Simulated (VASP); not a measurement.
# Electron bands of Bi₂Pd

Urvantsevite (Bi₂Pd) (space group I4/mmm, No. 139), with a = 3.362 Å and c = 12.983 Å. The bands below were taken from an r²SCAN calculation by VASP (9 × 9 × 9 k-points). Zero is the Fermi level.

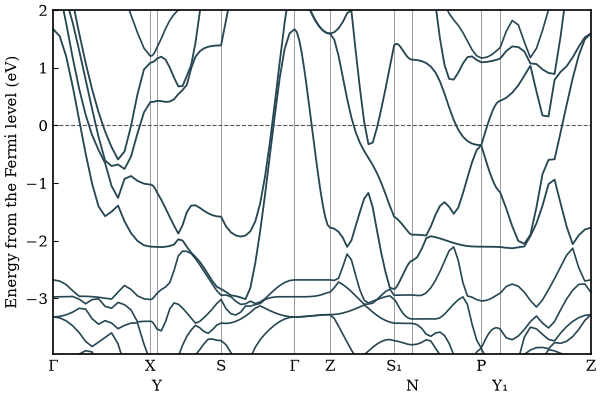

There is no gap: four bands pass through the Fermi level on the path. The lowest of them runs from −3.01 eV between S and Γ (about 33 % of the way from S) to 1.67 eV at Γ. Another, higher up, runs from −2.05 eV between Y₁ and Z (about 27 % of the way from Y₁) to 2.57 eV at Γ. The run leaves out spin–orbit coupling, which for Bi splits and shifts bands noticeably.

Cost of the run (VASP, SCF and bands, r2SCAN, Bi2Pd, 3 atoms, k-mesh 9×9×9, cutoff 400 eV): 8 min of wall time on 4 MPI ranks of AMD EPYC 7R13 (Zen 3), shared host.
